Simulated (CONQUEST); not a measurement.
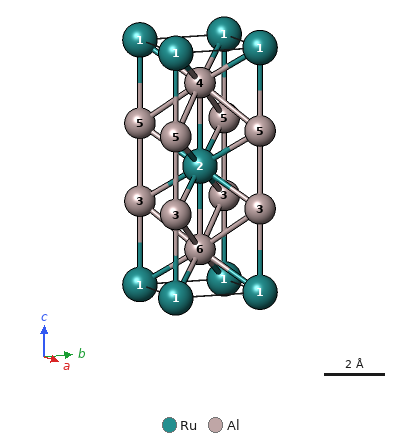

Fig. 1: The structure (ball-and-stick view of the cell of the calculation, seen slightly off an axis; atoms are numbered from 1 in the order of the input).

# Run report: Al$_{2}$Ru, single-point calculation at one volume of an equation of state

Al$_{2}$Ru (I4/mmm, 6 atoms in the cell), computed with Kohn-Sham DFT of a periodic cell, PBE, PseudoDojo NC PBE, no spin polarisation (CONQUEST 1.3).

The structure derives from a Materials Project entry. It belongs to a series of runs on one base structure; here: volume scaled by 0.98.

Input file:
```
IO.Title Al2Ru
IO.Coordinates coords.dat
IO.FractionalAtomicCoords T
IO.Iprint 2
IO.Iprint_init 1
General.NumberOfSpecies 2
General.PseudopotentialType hamann
AtomMove.TypeOfRun static
AtomMove.FullStress T
Grid.PointsAlongX 32
Grid.PointsAlongY 32
Grid.PointsAlongZ 80
DM.SolutionMethod diagon
Diag.MPMesh T
Diag.GammaCentred T
Diag.MPMeshX 4
Diag.MPMeshY 4
Diag.MPMeshZ 2
Diag.kT 0.00183747
minE.SCTolerance 1e-6
SC.MaxIters 100
IO.AtomChargeOutput T
%block ChemicalSpeciesLabel
1 101.070 Ru
2 26.980 Al
%endblock
```

Machine: 1 thread of Intel Xeon @ 2.50GHz (Skylake/Cascade Lake), 16 GiB of memory available, shared host.

Launched with:
```bash
Conquest
```

Log:
```
Simulation cell dimensions:     5.8580 a0 x     5.8580 a0 x    15.8490 a0

      Atomic coordinates (a0)
         Atom         X         Y         Z  Species
            1    0.0000    0.0000    0.0000        1
            2    2.9290    2.9290    7.9245        1
            3    0.0000    0.0000    5.4013        2
            4    2.9290    2.9290   13.3258        2
            5    0.0000    0.0000   10.4477        2
            6    2.9290    2.9290    2.5232        2

         Monkhorst-Pack mesh:   4 x   4 x   2 gamma-centred
        This calculation includes non-local pseudopotentials,
         with a maximum core radius of      8.23709393

    Job title: Al2Ru
    Job to be run: static calculation

    Ground state search:
      Support functions represented with PAO basis
      1:1 PAO to SF mapping
      Non-spin-polarised electrons
      Solving for the K matrix using diagonalisation
      Using Fermi-Dirac smearing

    Integration grid size:     32 x   32 x   80

    Integration grid spacing:  0.183 a0 x 0.183 a0 x 0.198 a0

    Number of species:  2
    --------------------------------------------------------
    |   #  mass (au)  Charge (e)  SF Rad (a0)  NSF  Label  |
    --------------------------------------------------------
    |   1    101.070      16.000        8.321   19  Ru     |
    |   2     26.980       3.000        8.519   13  Al     |
    --------------------------------------------------------
          SCF tolerance:                 0.00000100
          SCF iterations:               100

    The functional used will be GGA PBE96

           radial cut-off to be used is taken to be max PAO cut-off radius for this species:    7.927485

           greatest ang. mom. for making density from PAOs:  2

           radial cut-off to be used is taken to be max PAO cut-off radius for this species:    8.237094

           greatest ang. mom. for making density from PAOs:  2
    Minimum blocs/proc is     1280. Maximum blocs/proc is     1280
    set_atom_dens: In set_atomic_density, electrons :      44.000000000000
 matrix_size & matrix_size_padH =           90          90

    Screened ion int: energy:    -162.718316181821 Ha

    new_SC_potl: Starting.  Tolerance:  0.10000E-05

    PulayMixSC: Starting Pulay mixing, A_up =  0.500 A_dn =  0.500
    PulayMixSC: Spin non-polarised calculation.
          Harris-Foulkes Energy            :      -211.591130290982932 Ha
          GroundState Energy (E-(1/2)TS)   :      -211.591132994521303 Ha
          Free Energy (E-TS)               :      -211.591135698059674 Ha
          DFT Total Energy                 :      -211.361443684989553 Ha
          Total number of electrons        :        44.000000000003332
    PulayMixSC: Pulay iteration     1 residual:              0.52921E-02
          Harris-Foulkes Energy            :      -211.641516744685191 Ha
          GroundState Energy (E-(1/2)TS)   :      -211.642199271576573 Ha
          Free Energy (E-TS)               :      -211.642881798467954 Ha
          DFT Total Energy                 :      -210.926835534053907 Ha
          Total number of electrons        :        44.000028674040891
    PulayMixSC: Pulay iteration     2 residual:              0.64038E-02
          Harris-Foulkes Energy            :      -211.547476144338106 Ha
          GroundState Energy (E-(1/2)TS)   :      -211.547487675480028 Ha
          Free Energy (E-TS)               :      -211.547499206621950 Ha
          DFT Total Energy                 :      -211.465876129884606 Ha
          Total number of electrons        :        44.000040991168405
    PulayMixSC: Pulay iteration     3 residual:              0.27400E-02
          Harris-Foulkes Energy            :      -211.529191720924359 Ha
          GroundState Energy (E-(1/2)TS)   :      -211.529497630473998 Ha
          Free Energy (E-TS)               :      -211.529803540023636 Ha
          DFT Total Energy                 :      -211.529104570119131 Ha
          Total number of electrons        :        44.000066330403463
    PulayMixSC: Pulay iteration     4 residual:              0.38876E-03
          Harris-Foulkes Energy            :      -211.529118700736518 Ha
          GroundState Energy (E-(1/2)TS)   :      -211.529504077317284 Ha
          Free Energy (E-TS)               :      -211.529889453898051 Ha
          DFT Total Energy                 :      -211.528189319827391 Ha
          Total number of electrons        :        44.000076651106298
    PulayMixSC: Pulay iteration     5 residual:              0.30907E-03
          Harris-Foulkes Energy            :      -211.529165197034700 Ha
          GroundState Energy (E-(1/2)TS)   :      -211.529461666787569 Ha
          Free Energy (E-TS)               :      -211.529758136540437 Ha
          DFT Total Energy                 :      -211.529024792599927 Ha
          Total number of electrons        :        44.000071584831389
    PulayMixSC: Pulay iteration     6 residual:              0.11999E-03
          Harris-Foulkes Energy            :      -211.529104993826877 Ha
          GroundState Energy (E-(1/2)TS)   :      -211.529421552840518 Ha
          Free Energy (E-TS)               :      -211.529738111854186 Ha
          DFT Total Energy                 :      -211.529081894870558 Ha
          Total number of electrons        :        44.000071374966652
    PulayMixSC: Pulay iteration     7 residual:              0.54056E-04
          Harris-Foulkes Energy            :      -211.529079271567440 Ha
          GroundState Energy (E-(1/2)TS)   :      -211.529406926034028 Ha
          Free Energy (E-TS)               :      -211.529734580500616 Ha
          DFT Total Energy                 :      -211.529078819086635 Ha
          Total number of electrons        :        44.000070964097269
    PulayMixSC: Pulay iteration     8 residual:              0.60670E-05
          Harris-Foulkes Energy            :      -211.529075588549517 Ha
          GroundState Energy (E-(1/2)TS)   :      -211.529404938273814 Ha
          Free Energy (E-TS)               :      -211.529734287998082 Ha
          DFT Total Energy                 :      -211.529075578318896 Ha
          Total number of electrons        :        44.000071076712466
    PulayMixSC: Pulay iteration     9 residual:              0.10027E-05
          Harris-Foulkes Energy            :      -211.529075895677323 Ha
          GroundState Energy (E-(1/2)TS)   :      -211.529405042108664 Ha
          Free Energy (E-TS)               :      -211.529734188539976 Ha
          DFT Total Energy                 :      -211.529075895239060 Ha
          Total number of electrons        :        44.000070662003836
    PulayMixSC: Pulay iteration    10 residual:              0.23348E-06
    PulayMixSC: Reached SCF tolerance of  0.23348E-06 after     10 iterations
      | Number of electrons      =        44.000071
      |* band energy as 2Tr[K.H] =       -44.522030704628868 Ha
      |  screened ion-ion energy =      -162.718316181820938 Ha
      |  Ha correction           =         1.718423750648340 Ha
      |  XC correction           =        -6.007148737942861 Ha
      | GS Energy as E-(1/2)TS   =      -211.529405042108664 Ha
      | Free Energy as E-TS      =      -211.529734188539976 Ha
      |* Harris-Foulkes energy   =      -211.529075895677323 Ha
      |* DFT total energy        =      -211.529075895239060 Ha
      |  estimated accuracy      =        -0.000000000438263 Ha

    force: Forces on atoms (Ha/a0)
    force:  Atom   X              Y              Z
    force:     1   0.0000000000   0.0000000000   0.0000000000
    force:     2  -0.0000000000   0.0000000000  -0.0000000000
    force:     3  -0.0000000000   0.0000000000  -0.0027015112
    force:     4   0.0000000000   0.0000000000  -0.0027015104
    force:     5   0.0000000000   0.0000000000   0.0027015112
    force:     6   0.0000000000   0.0000000000   0.0027015104

    force: Maximum force :        0.00270151(Ha/a0) on atom         3 in z direction
    force: Force Residual:        0.00220577 Ha/a0
    force: Total stress:         -9.11975999     0.00000000     0.00000000 GPa
                             0.00000000    -9.11975999     0.00000000
                             0.00000000     0.00000000    -8.07370950
    force: Average pressure:      8.77107649 GPa

    force: Finished force
    get_E_and_F: Change in energy during last step of electronic optimisation: -0.30713E-06

    BIBLIOGRAPHY: Please consider citing the following references in the conquest.bib file

    CONQUEST:         Bowler2002pt, Miyazaki2004, Nakata2020
    Basis:            Bowler2019
    DM:               Bowler:2006xr
    Pseudopotentials: Hamann2013, Bowler2019
    XC functional:    Perdew1996
```

File coords.dat:
```
    5.8579570101     0.0000000000     0.0000000000
    0.0000000000     5.8579570101     0.0000000000
    0.0000000000     0.0000000000    15.8490214021
6
  0.0000000000   0.0000000000   0.0000000000 1 T T T
  0.5000000000   0.5000000000   0.5000000000 1 T T T
  0.0000000000   0.0000000000   0.3407978100 2 T T T
  0.5000000000   0.5000000000   0.8407978100 2 T T T
  0.0000000000   0.0000000000   0.6592021900 2 T T T
  0.5000000000   0.5000000000   0.1592021900 2 T T T
```

Key numbers:

```json
{"quantity": "outcome", "value": "converged"}
{"quantity": "space group (tolerance 0.01 Å)", "value": "I4/mmm (139)"}
{"quantity": "electrons treated", "value": "44"}
{"quantity": "free energy", "value": "−5756.0173 eV"}
{"quantity": "Fermi energy", "value": "−6.601 eV"}
{"quantity": "gap on the k-point mesh", "value": "0.12 eV"}
{"quantity": "pressure", "value": "8.77 GPa"}
{"quantity": "largest force (length of the vector)", "value": "0.139 eV/Å"}
{"quantity": "wall time", "value": "2.5 min"}
{"quantity": "peak memory", "value": "1.3 GiB"}
```

Remarks:

Settings chosen away from the usual ones: volume scaled by 0.98. The settings depart from the standard set-up of this series, which can bear on the numbers.
